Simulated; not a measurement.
Run report: Ge$_{53}$N, single-point calculation (part 1 of 2)

The run: single-point calculation of Ge$_{53}$N (defect cell, 54 atoms in the cell). Method and program: DFT PBE, scalar-relativistic, plane waves, PAW, spin-polarised.

The structure derives from an entry of the Crystallography Open Database.

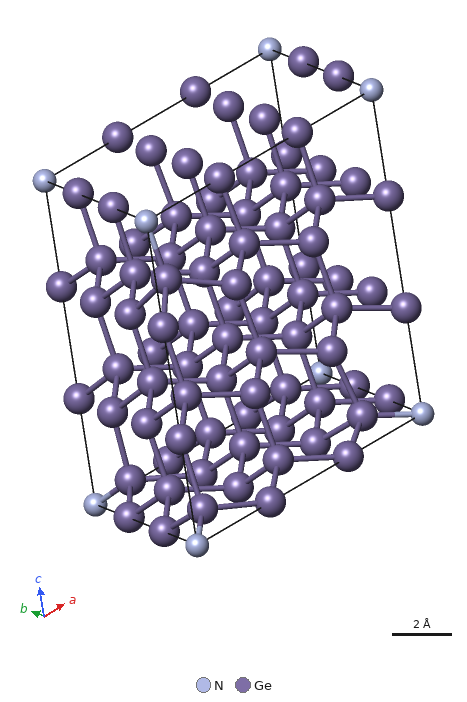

*The structure as given in the input (ball-and-stick view of the cell of the calculation, seen slightly off an axis).*

Input file
```yaml
crystal:
  lattice:
    - [0.0, 8.48673, 8.48673]
    - [8.48673, 0.0, 8.48673]
    - [8.48673, 8.48673, 0.0]
  atoms:
    - { symbol: "N", position: [-0.0003990181, -0.000752881, -0.0006146757], spin: 0.2 }
    - { symbol: Ge, position: [0.0011505107, 0.0008776101, 0.3257870358] }
    - { symbol: Ge, position: [0.001334169, 0.0010631934, 0.6713282627] }
    - { symbol: Ge, position: [0.0011102871, 0.3255527739, 0.0011433378] }
    - { symbol: Ge, position: [0.0012610705, 0.3324595669, 0.3327164746] }
    - { symbol: Ge, position: [0.0010833724, 0.3251188819, 0.6717423463] }
    - { symbol: Ge, position: [0.0013354404, 0.6711226055, 0.0013062356] }
    - { symbol: Ge, position: [0.001138133, 0.6714405722, 0.3253382255] }
    - { symbol: Ge, position: [-1.30881e-05, 0.6660423986, 0.6663053436] }
    - { symbol: Ge, position: [0.3257241049, 0.0009300164, 0.0011339017] }
    - { symbol: Ge, position: [0.3327279143, 0.001010034, 0.3326878773] }
    - { symbol: Ge, position: [0.3253136869, 0.0008892409, 0.6717012852] }
    - { symbol: Ge, position: [0.3327177405, 0.3324763449, 0.0012484523] }
    - { symbol: Ge, position: [0.3327961629, 0.3325556325, 0.3328001896] }
    - { symbol: Ge, position: [0.3326425006, 0.3324189506, 0.6670262894] }
    - { symbol: Ge, position: [0.3253046458, 0.6714868491, 0.0011267912] }
    - { symbol: Ge, position: [0.3326387795, 0.6667680451, 0.3326854714] }
    - { symbol: Ge, position: [0.3323540206, 0.6667283942, 0.6669650882] }
    - { symbol: Ge, position: [0.6713925586, 0.0011087808, 0.0012912941] }
    - { symbol: Ge, position: [0.6717676426, 0.0008730379, 0.3252895322] }
    - { symbol: Ge, position: [0.6662499116, -0.000212422, 0.6662794269] }
    - { symbol: Ge, position: [0.6717348292, 0.3250978441, 0.0011185432] }
    - { symbol: Ge, position: [0.6670195764, 0.332414612, 0.3326674725] }
    - { symbol: Ge, position: [0.6669489933, 0.3321348187, 0.6669669787] }
    - { symbol: Ge, position: [0.6662362719, 0.6660679975, 3.11843e-05] }
    - { symbol: Ge, position: [0.6669750796, 0.6667418532, 0.3323574263] }
    - { symbol: Ge, position: [0.6661927418, 0.6660387318, 0.6662755145] }
    - { symbol: Ge, position: [0.0730329204, 0.0728661647, 0.0730682899], spin: 0.2 }
    - { symbol: Ge, position: [0.0837300537, 0.0834935738, 0.4168636962] }
    - { symbol: Ge, position: [0.0728440687, 0.0726230636, 0.7822625002], spin: 0.2 }
    - { symbol: Ge, position: [0.0837052714, 0.4166788204, 0.0837268399] }
    - { symbol: Ge, position: [0.0838677517, 0.4165895145, 0.4168849592] }
    - { symbol: Ge, position: [0.0824904957, 0.4162417518, 0.7513423852] }
    - { symbol: Ge, position: [0.0728415558, 0.7820856784, 0.0728334734], spin: 0.2 }
    - { symbol: Ge, position: [0.0824903318, 0.7510892281, 0.4164705457] }
    - { symbol: Ge, position: [0.0822389962, 0.7510820346, 0.7512910091] }
    - { symbol: Ge, position: [0.4169017741, 0.0835071351, 0.0836926869] }
    - { symbol: Ge, position: [0.416884539, 0.0836468205, 0.4168019038] }
    - { symbol: Ge, position: [0.4163977715, 0.0823188098, 0.7513183647] }
    - { symbol: Ge, position: [0.4168351393, 0.4166296917, 0.0838827411] }
    - { symbol: Ge, position: [0.4170194497, 0.4168127383, 0.4170376225] }
    - { symbol: Ge, position: [0.4169021561, 0.4167170193, 0.7509753372] }
    - { symbol: Ge, position: [0.4163734372, 0.7511373511, 0.0825394206] }
    - { symbol: Ge, position: [0.4169188743, 0.7507642168, 0.4169206101] }
    - { symbol: Ge, position: [0.4164250275, 0.7511920998, 0.7513983359] }
    - { symbol: Ge, position: [0.7823601921, 0.0726309066, 0.0727891196], spin: 0.2 }
    - { symbol: Ge, position: [0.7513250556, 0.0822951579, 0.4164359064] }
    - { symbol: Ge, position: [0.7512845736, 0.0820606176, 0.7512678827] }
    - { symbol: Ge, position: [0.751281165, 0.4162642799, 0.0825189281] }
    - { symbol: Ge, position: [0.7509465436, 0.4167348361, 0.4169290791] }
    - { symbol: Ge, position: [0.7513210706, 0.4162990067, 0.7514091303] }
    - { symbol: Ge, position: [0.7512801382, 0.7511121372, 0.0822366827] }
    - { symbol: Ge, position: [0.7513934765, 0.7511682143, 0.4164963541] }
    - { symbol: Ge, position: [0.7502785661, 0.7501351446, 0.7503528612] }
magnetization:
  spin_polarized: true
basis:
  ecutwfc: 420
  fft_grid_basis: typed
kpoints:
  mp_grid: { grid: [1, 1, 1] }
hamiltonian:
  xc: pbe
  pseudopotentials: { kind: paw }
scf:
  occupations: { method: gaussian, width: 0.05 }
output:
  forces: true
  stress: false
  eigenvalues: true
  bader: true
  write_density: true
  volumetric_format: npy
  populations: true
```

Run on 8 threads of Intel Xeon (Sapphire Rapids), 32 GiB of memory available, shared host.

Launched with:
```bash
dft run input.yaml --threads 8 --pin off --max-ram 16384MiB --backend cpu --events-out ev --progress --plain --runs-dir out
```

Output
```
Engine: dft, x86_64-unknown-linux-gnu
Pseudopotentials: kind: paw
Pseudopotential: N, paw, valence charge 5, recommended cutoff 420 eV (normal), N.paw
Pseudopotential: Ge, paw, valence charge 14, recommended cutoff 420 eV (normal), Ge.paw
Functional definition: PBE
  parameter kappa = 0.804
  parameter beta = 0.06672455060314922
  exchange = pbe_x(kappa = kappa, mu = beta*pi^2/3)
  correlation = pbe_c(beta = beta)
Crystal: 54 atoms, lattice volume = 1222.506 Å³
Basis set: ecut = 420 eV, 23973 PW (Γ), exchange–correlation on 162×162×162 points (8 copies of the dense FFT grid, shifted against one another)
Bands: 449, of which v1, the nominal top of the filled ones, is band 374 counted from 1 (373 counted from 0)
Symmetry: 1 space group operations
Space group: P1 (ITA 1), of the structure as read, at distance tolerance 1.1e-4 Å
Magnetic group: BNS 1.1 (UNI 1), of the structure as read, at distance tolerance 1.1e-4 Å
k-points: 1
Non-local potential: N, projectors of the file, l = 0: 2, l = 1: 2, l = 2: 1
Non-local potential: Ge, projectors of the file, l = 0: 2, l = 1: 2, l = 2: 3, l = 3: 1
PAW form: soft (Blöchl's): semilocal exchange-correlation on the pseudo side does not see the compensation charge
PAW one-centre angular grid: N, 110 points (default); XC on 64 Gauss nodes
PAW one-centre angular grid: Ge, 590 points (default); XC on 64 Gauss nodes
Initial density: superposition of atomic densities (chi_scale 0.1, normalization cell, long waves kept (reshape's long-wave potential 0.33 eV rms))
Starting moments: Σ|m| = 1 μB on 5 of 54 sites
Initial wavefunctions: pseudopotential atomic-orbital guess
Functional: x = pbe(κ = 0.804, μ = 0.2195149727645171), c = pbe(β = 0.06672455060314922)
SCF iter   1: F=—  HF=-228001.360233 eV  |F-HF|=—  |Δ(HF+E_count)|=         —  Δρ=2.12e-2 (↑2.12e-2 ↓2.10e-2)  dr2=3.23e1  dr2_m=3.22e-1  M=0.190 μB ∫|m|=0.242 μB  β_m=0.30  ethr=3.10e-3  ⟨swp⟩=6.0  Hψ=3167  notcnv=0
preconditioner: auto → Resta (q_TF=auto, 2.513 Å⁻¹)  ε∞=2.7  [insulator: Δε(μ)=0.112 eV  Ē_g=22.330 eV  σ=0.050 eV  W_gap=0.64  n_scr=330 (ndim 8)  ℏωp=29.0 eV  f_vac=0.000  D(μ)=35.85/eV (n_scr^D=258)  ε∞_Penn≈2.7]
spin=Collinear: Resta preconditioning applied to the charge; magnetization (m = ρ↑ − ρ↓) channel mixes plain (no charge-response kernel on spin).
SCF iter   2: F=—  HF=-227998.333947 eV  |F-HF|=—  |Δ(HF+E_count)|=    3.03e0  Δρ=1.59e-2 (↑1.52e-2 ↓1.59e-2)  dr2=1.07e1  dr2_m=1.63e-1  M=0.102 μB ∫|m|=0.168 μB  β_m=0.30  ethr=3.10e-3  ⟨swp⟩=2.0  Hψ=1130  notcnv=0  defer=115
preconditioner: auto → Kerker (q_TF=auto, 2.513 Å⁻¹)  [metal: Δε(μ)=0.009 eV  Ē_g=22.318 eV  σ=0.050 eV  W_gap=0.10  n_scr=330 (ndim 8)  ℏωp=29.0 eV  f_vac=0.002  D(μ)=22.61/eV (n_scr^D=136)]
spin=Collinear: Kerker preconditioning applied to the charge; magnetization (m = ρ↑ − ρ↓) channel mixes plain (no charge-response kernel on spin).
SCF iter   3: F=—  HF=-227997.592826 eV  |F-HF|=—  |Δ(HF+E_count)|=   7.41e-1  Δρ=1.10e-2 (↑1.05e-2 ↓1.10e-2)  dr2=5.63e0  dr2_m=8.18e-2  M=0.093 μB ∫|m|=0.147 μB  β_m=0.30  ethr=1.43e-3  ⟨swp⟩=2.0  Hψ=1040  notcnv=0  defer=134
SCF iter   4: F=—  HF=-227997.108102 eV  |F-HF|=—  |Δ(HF+E_count)|=   4.85e-1  Δρ=3.75e-3 (↑3.69e-3 ↓3.75e-3)  dr2=2.11e0  dr2_m=4.10e-2  M=0.092 μB ∫|m|=0.135 μB  β_m=0.30  ethr=7.54e-4  ⟨swp⟩=3.0  Hψ=1000  notcnv=0  defer=134
SCF iter   5: F=—  HF=-227996.962555 eV  |F-HF|=—  |Δ(HF+E_count)|=   1.46e-1  Δρ=2.36e-3 (↑2.36e-3 ↓2.10e-3)  dr2=2.25e-1  dr2_m=2.07e-2  M=0.081 μB ∫|m|=0.117 μB  β_m=0.30  ethr=2.83e-4  ⟨swp⟩=3.0  Hψ=1300  notcnv=0  defer=122
SCF iter   6: F=—  HF=-227996.983027 eV  |F-HF|=—  |Δ(HF+E_count)|=   2.05e-2  Δρ=1.80e-3 (↑1.76e-3 ↓1.80e-3)  dr2=1.01e-1  dr2_m=1.04e-2  M=0.076 μB ∫|m|=0.106 μB  β_m=0.30  ethr=3.01e-5  ⟨swp⟩=2.0  Hψ=1524  notcnv=0  defer=122
SCF iter   7: F=—  HF=-227997.066688 eV  |F-HF|=—  |Δ(HF+E_count)|=   8.37e-2  Δρ=9.03e-4 (↑6.77e-4 ↓9.03e-4)  dr2=6.55e-3  dr2_m=5.31e-3  M=0.071 μB ∫|m|=0.097 μB  β_m=0.30  ethr=1.35e-5  ⟨swp⟩=2.0  Hψ=1552  notcnv=0  defer=122
SCF iter   8: F=—  HF=-227997.068842 eV  |F-HF|=—  |Δ(HF+E_count)|=   2.15e-3  Δρ=5.70e-4 (↑5.70e-4 ↓5.21e-4)  dr2=2.18e-3  dr2_m=2.72e-3  M=0.066 μB ∫|m|=0.088 μB  β_m=0.30  ethr=8.77e-7  ⟨swp⟩=2.0  Hψ=1524  notcnv=0  defer=122
Mixer restart at iter 8: flushing history
spin-set hold released at iteration 8 (site moments contracting): the magnetisation degrees of freedom join the quasi-Newton model from the next iteration; the mixer history was flushed
SCF iter   9: F=—  HF=-227997.069897 eV  |F-HF|=—  |Δ(HF+E_count)|=   1.06e-3  Δρ=4.24e-4 (↑4.24e-4 ↓3.67e-4)  dr2=1.60e-3  dr2_m=1.41e-3  M=0.062 μB ∫|m|=0.081 μB  β_m=0.65  ethr=2.92e-7  ⟨swp⟩=2.0  Hψ=1464  notcnv=0  defer=122
SCF iter  10: F=—  HF=-227997.072210 eV  |F-HF|=—  |Δ(HF+E_count)|=   2.31e-3  Δρ=8.01e-5 (↑8.01e-5 ↓7.00e-5)  dr2=5.21e-4  dr2_m=2.42e-5  M=0.046 μB ∫|m|=0.056 μB  β_m=0.63  ethr=2.14e-7  ⟨swp⟩=2.0  Hψ=1524  notcnv=0  defer=122
SCF iter  11: F=—  HF=-227997.072516 eV  |F-HF|=—  |Δ(HF+E_count)|=   3.06e-4  Δρ=4.64e-5 (↑3.97e-5 ↓4.64e-5)  dr2=3.44e-4  dr2_m=7.49e-6  M=0.039 μB ∫|m|=0.047 μB  β_m=0.82  ethr=6.98e-8  ⟨swp⟩=2.0  Hψ=1508  notcnv=0  defer=122
SCF iter  12: F=—  HF=-227997.072665 eV  |F-HF|=—  |Δ(HF+E_count)|=   1.49e-4  Δρ=2.79e-5 (↑2.36e-5 ↓2.79e-5)  dr2=1.13e-4  dr2_m=5.59e-7  M=0.023 μB ∫|m|=0.027 μB  β_m=0.79  ethr=4.61e-8  ⟨swp⟩=2.0  Hψ=994  notcnv=0  defer=122
SCF iter  13: F=—  HF=-227997.072682 eV  |F-HF|=—  |Δ(HF+E_count)|=   1.71e-5  Δρ=2.14e-5 (↑2.14e-5 ↓1.23e-5)  dr2=5.56e-5  dr2_m=7.15e-7  M=0.015 μB ∫|m|=0.017 μB  β_m=0.76  ethr=1.51e-8  ⟨swp⟩=2.0  Hψ=994  notcnv=0  defer=122
SCF iter  14: F=—  HF=-227997.073214 eV  |F-HF|=—  |Δ(HF+E_count)|=   5.32e-4  Δρ=4.58e-6 (↑4.21e-6 ↓4.58e-6)  dr2=3.07e-6  dr2_m=7.66e-8  M=0.007 μB ∫|m|=0.008 μB  β_m=0.88  ethr=7.44e-9  ⟨swp⟩=2.0  Hψ=1116  notcnv=0  defer=122
SCF iter  15: F=—  HF=-227997.073215 eV  |F-HF|=—  |Δ(HF+E_count)|=   9.39e-7  Δρ=2.13e-6 (↑2.13e-6 ↓2.04e-6)  dr2=3.69e-7  dr2_m=2.03e-8  M=0.004 μB ∫|m|=0.005 μB  β_m=0.94  ethr=4.11e-10  ⟨swp⟩=2.0  Hψ=1517  notcnv=0  defer=122
SCF iter  16: F=—  HF=-227997.073215 eV  |F-HF|=—  |Δ(HF+E_count)|=   2.77e-7  Δρ=1.16e-6 (↑1.16e-6 ↓1.07e-6)  dr2=7.46e-8  dr2_m=8.39e-9  M=0.003 μB ∫|m|=0.003 μB  β_m=0.93  ethr=1.34e-11  ⟨swp⟩=11.0  Hψ=3894  notcnv=0
SCF iter  17: F=—  HF=-227997.073215 eV  |F-HF|=—  |Δ(HF+E_count)|=   3.41e-8  Δρ=7.73e-7 (↑7.73e-7 ↓7.41e-7)  dr2=2.21e-8  dr2_m=4.04e-9  M=0.002 μB ∫|m|=0.002 μB  β_m=0.85  ethr=9.99e-12  ⟨swp⟩=3.0  Hψ=2388  notcnv=0
SCF iter  18: F=—  HF=-227997.073215 eV  |F-HF|=—  |Δ(HF+E_count)|=   1.25e-8  Δρ=4.12e-7 (↑4.08e-7 ↓4.12e-7)  dr2=5.23e-9  dr2_m=1.46e-9  M=0.001 μB ∫|m|=0.002 μB  β_m=0.92  ethr=2.95e-12  ⟨swp⟩=3.0  Hψ=1870  notcnv=0
SCF iter  19: F=-227997.073215 eV  HF=-227997.073215 eV  |F-HF|=8.73e-11  |Δ(HF+E_count)|=   1.00e-8  Δρ=2.28e-7 (↑2.05e-7 ↓2.28e-7)  dr2=9.48e-10  dr2_m=4.31e-10  M=0.001 μB ∫|m|=0.001 μB  ethr=1.00e-12  ⟨swp⟩=3.0  Hψ=1865  notcnv=0
SCF 1 converged in 19 iterations: F = -227997.073215 eV  dr2 = 9.48e-10
  greatest PAW one-centre occupation: 0.998 electrons in one spin orbital (limit 2), on the Ge atom at site 45 (counted from 0), in its partial waves of l = 2
```

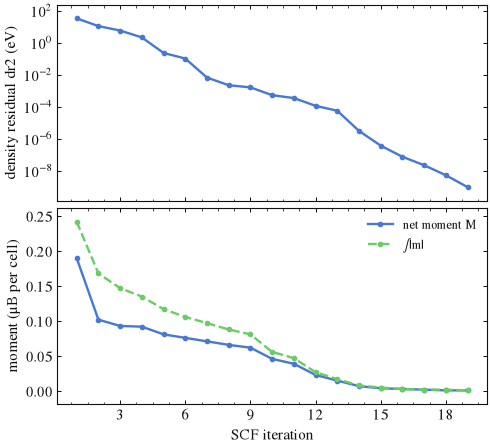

*Convergence of the self-consistent field: density residual dr2 and magnetic moment against the SCF iteration.*

The residual falls at every step. The net moment goes from 0.2 to 0.0 μB per cell, and ∫|m| falls to zero.

```
WARN: the starting moments were not kept: the SCF closed with an absolute magnetisation of 8.2e-4 μB, where they sum to 1 μB in size (5 sites). That is at most 0.1 of that sum. Measured as dr2_m measures the in/out step, that magnetisation stands 6.3e-9 eV from none, at or under the dr2_threshold of 1.0e-7 eV: it is no larger than a step whose dr2_m would equal this threshold. The system may hold no moment; this SCF shows only that its start led to no more than that. To try another start: raise the starting moments (crystal.atoms[].spin, magnetization.per_species, magnetization.initial_magnetization, or on a non-collinear deck that types none of these the spinor_matrix: blocks that start its atoms; where the total moment is fixed, keep their sum and leave initial_magnetization as it is; typed ones take the place of any that the run laid by itself, positive ones on a crystal's lanthanoids without a Hubbard term where scf.initial_density.shell_occupations: [] is typed) or, if the notice of its spin-set hold's release reads "site moments contracting" or "site moments show no strong build", lengthen the hold (scf.mixing.spin_hold: { on: { confirm: 4 } }). Each may lead to a state that holds a moment. A second SCF, from the converged charge density, with the starting moments and any scf.initial_density.shell_occupations laid on it anew, would have followed, and was not run: the deck does not ask for one (magnetization.retry_lost_moments is false, the default). To let it run, set magnetization.retry_lost_moments: true and run the deck again, where that key's refused combinations let it; where memory then withholds it, that run's warning says so.
SCF converged after 19 iterations
Magnetization: 0.0007 μB (373.5004 up, 373.4996 down)
Absolute magnetization: 0.0008 μB (∫|ρ↑−ρ↓|, with the PAW one-centre terms)
Spin contamination: 0.0000 ħ² per cell (⟨S²⟩ above its minimum at these occupations)
Per-site moments (μB) at R_I (Å): [(1.961793035528965e-5, 0.8777227313665624), (4.305748804739895e-6, 1.0102714912470825), (4.38193201635048e-6, 1.0108180696352584), (4.361036666553108e-6, 1.0103240651565029), (5.44325563640362e-6, 1.0064195053360032), (1.0709546674867779e-5, 1.0101996370514874), (4.434653991530984e-6, 1.0109586323661264), (1.0707973313114971e-5, 1.0101266037960017), (5.2990705820023785e-6, 1.0094333928427726), (4.252819218074451e-6, 1.0102860416441175), (5.42259376731666e-6, 1.0065379375927181), (1.0722345556899642e-5, 1.009929883805627), (5.4315675380107095e-6, 1.006433265410974), (8.505435264981163e-6, 1.0062183412616075), (7.3572906266496645e-6, 1.010581764145665), (1.071854914310291e-5, 1.0100561666280854), (7.355404986249368e-6, 1.010446318060853), (7.327407404164865e-6, 1.0106661633969363), (4.317266885942506e-6, 1.0108860932054937), (1.0716552817167313e-5, 1.0099740671884139), (5.2541119455313385e-6, 1.0092073536788637), (1.0707963958091693e-5, 1.0099911807486832), (7.364788807152738e-6, 1.0106277012719398), (7.325261737514597e-6, 1.0107743461302898), (5.27862984431748e-6, 1.0093117020849194), (7.327354066399202e-6, 1.0106483408934757), (1.162068568415627e-5, 1.0096642114639096), (2.386825837205854e-6, 0.8922836910883433), (1.9561738027303678e-6, 1.0064195053360032), (7.192095273525367e-7, 0.8777227313665624), (1.9666088696107017e-6, 1.0065164659249912), (3.3949094135688208e-6, 1.006298160776327), (8.520940859755048e-6, 1.009809866121035), (7.194104033598204e-7, 0.8778806565254743), (8.543324946494631e-6, 1.0099478267982764), (1.0178099555297467e-5, 1.0108180696352584), (1.961395171205393e-6, 1.006433265410974), (3.393816592565908e-6, 1.0062183412616075), (8.538091947145986e-6, 1.0100175327719136), (3.40106322544381e-6, 1.0062539104876904), (5.790945972277091e-6, 1.010446318060853), (8.3962776015155e-6, 1.0106661633969363), (8.546249051618712e-6, 1.010061589383491), (8.4152488992833e-6, 1.0108006417106508), (6.917827952809341e-6, 1.0097770390904077), (7.403242908795812e-7, 0.878203114549902), (8.52600707791933e-6, 1.0099839487479496), (1.0206942391344631e-5, 1.010920499965777), (8.506939768315743e-6, 1.0098224619004186), (8.389585825810632e-6, 1.0106483408934757), (6.92923557019465e-6, 1.0096642114639096), (1.0188143385167295e-5, 1.0108860932054937), (6.933094463247907e-6, 1.0098265139592397), (1.1852867913098213e-5, 1.0092073536788637)]
Free energy (F): -227997.073215 eV
Harris-Foulkes:  -227997.073215 eV  (|F-HF|=8.73e-11)
Internal energy: -227997.043618 eV  (E = F + TS)
E sigma→0 (E₀):  -227997.058416 eV
Entropy (-TS):   -0.029598 eV (-0.548 meV/atom)
Fermi energy:    8.534024 eV
```

The run behind this (54 atoms in its input) took 2 min on 8 threads of Intel Xeon Platinum 8488C (Sapphire Rapids). The machine was shared, and the program was a development build.
